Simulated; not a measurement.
# Surface bands of Cu(100)

A film of Cu (space group Fm3̄m) with (100) faces, 8 atomic planes thick (a = 2.556 Å in the plane). The left map weighs each state by its share in the outer layers of one face and the vacuum above them, the right one by its share in a slice in the middle. Calculated with the PBEsol functional (a plane-wave cutoff of 420 eV and 20 × 20 × 1 k-points). Zero is the Fermi level.

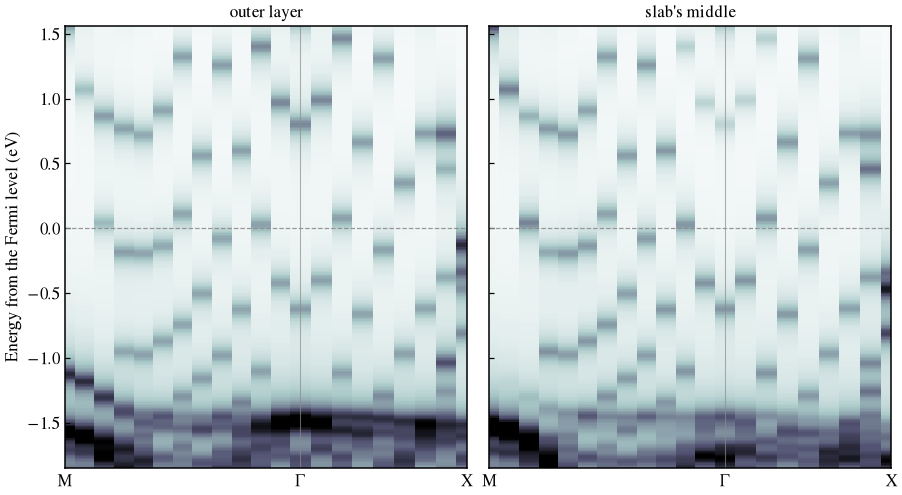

Some levels have almost nothing in the middle of the slab. At the labelled points these stand out:

```
point  energy (eV)  weight in the two outer regions (%)  weight in the middle region (%)
    M        −1.13                                  100                                0
    M        −1.57                                  100                                0
    X        −0.13                                  100                                0
    Γ        −1.48                                   98                                1
    Γ        −1.52                                   84                                8
```

That is how surface states and resonances show up in a slab. With only 8 planes, though, a film level with a node in the middle can look much the same. For comparison, half of all levels shown have more than 56 % of their weight in the outer regions and more than 31 % in the middle one. In a film of 8 planes other surface states can reach the middle too and so miss this list.

For this picture levels are drawn 100 meV wide (full width at half height), and joined by number between the computed points, so a crossing can look like a narrow gap; dark means much weight. Each panel has its own colour scale. Spin–orbit coupling is left out.

Measured cost: 37 s on 4 threads of Arm Neoverse V1, shared host (SCF, states at listed k-points, fields at the nuclei and DOS, PBEsol, Cu, 8 atoms, k-mesh 20×20×1, cutoff 420 eV).
